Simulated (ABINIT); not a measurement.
# TaAgO₃: electron bands

TaAgO₃ (space group Pm3̄m, No. 221); a = 3.999 Å. These bands were taken from a PBEsol calculation by ABINIT (a plane-wave cutoff of 1007 eV). Dots are the computed points. Zero is the top of the valence band.

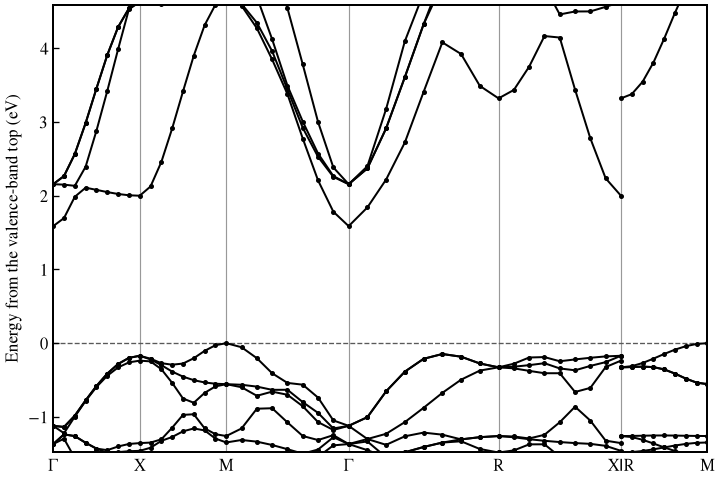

On the lines shown, the highest filled state is at M, the lowest empty one at Γ. The gap between them is 1.59 eV and indirect; the smallest vertical gap is 2.17 eV, at X. Gaps from PBEsol tend to fall short of measured ones, often by a third or more. Spin–orbit coupling is left out; with Ta in the crystal it would split and shift some of these bands, gaps included. The structure is taken as given: this run doesn't tell whether it is the form that the compound takes at room conditions.

Measured cost of this study's runs, whether or not they are used above (ABINIT, PBEsol, TaAgO3, 5 atoms, cutoff 37 Ha), all on 4 MPI ranks of Arm Neoverse V2, shared host:

| run | k-mesh | wall time |
| --- | --- | --- |
| SCF | 6×6×6 | 37 s |
| bands | – | 42 s |

Each time is that of one step. Some steps read the files of earlier runs, which need not all be listed here.
